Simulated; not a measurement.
# Lattice vibrations of AgCl along high-symmetry lines

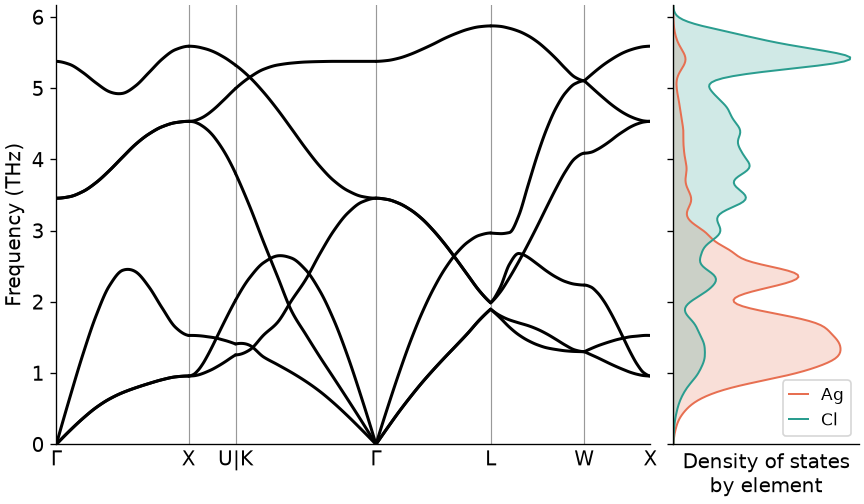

AgCl, cubic, space group Fm3̄m (No. 225), a = 5.545 Å. The phonons were computed with r²SCAN by linear response on a 4 × 4 × 4 mesh of wavevectors (a plane-wave cutoff of 500 eV and 8 × 8 × 8 k-points), at the computed lattice constants. The density of states is smoothed a little.

With two atoms in the primitive cell there are six branches, three of them acoustic. In the lowest 30 % of the frequency range Ag has 84 % of the density of states, in the highest quarter Cl has 93 %. Half of the modes lie below 2.58 THz. The slopes of the acoustic branches next to Γ give speeds of sound towards X of 1.0 km/s for the two transverse waves and 3.6 km/s for the longitudinal one. The zero-point energy comes to 18.3 meV per atom. Close to Γ the long-range electric field of the longitudinal optical vibrations matters: towards X the highest mode starts at 5.38 THz, while without that field no zone-centre mode would lie above 3.46 THz.

Cost of the run (DFPT phonons, r2SCAN, AgCl, 2 atoms, k-mesh 8×8×8, cutoff 500 eV, q-mesh 4×4×4): 6.1 min of wall time on 4 threads of Arm Neoverse V2, shared host.
